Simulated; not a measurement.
# PtTeSe: electron bands

A single layer of PtTeSe with a hexagonal cell, 2.7 Å from its lowest to its highest nuclei, with a = 3.892 Å in the plane. These bands were computed with PBE (a plane-wave cutoff of 420 eV and 8 × 8 × 1 k-points). Zero is the top of the valence band.

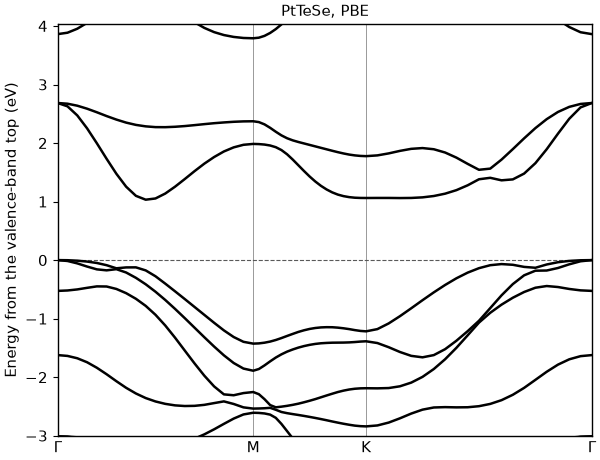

Along this path the valence-band top lies at Γ and the conduction-band bottom between Γ and M (about 45 % of the way from Γ). That makes an indirect gap of 1.03 eV. Vertical transitions start at 1.21 eV, between Γ and M (about 45 % of the way from Γ). PBE as a rule gives too small a gap, so the measured one is probably larger. Spin–orbit coupling is left out.

| point | highest filled (eV) | lowest empty (eV) | difference (eV) |
| --- | --- | --- | --- |
| Γ | 0.00 | 2.68 | 2.68 |
| M | −1.43 | 1.99 | 3.41 |
| K | −1.22 | 1.06 | 2.28 |

Cost of the run (SCF and bands, PBE, TePtSe, 3 atoms, k-mesh 8×8×1, cutoff 420 eV): 5.7 s of wall time on 4 threads of Intel Xeon 6975P-C (Granite Rapids), shared host.
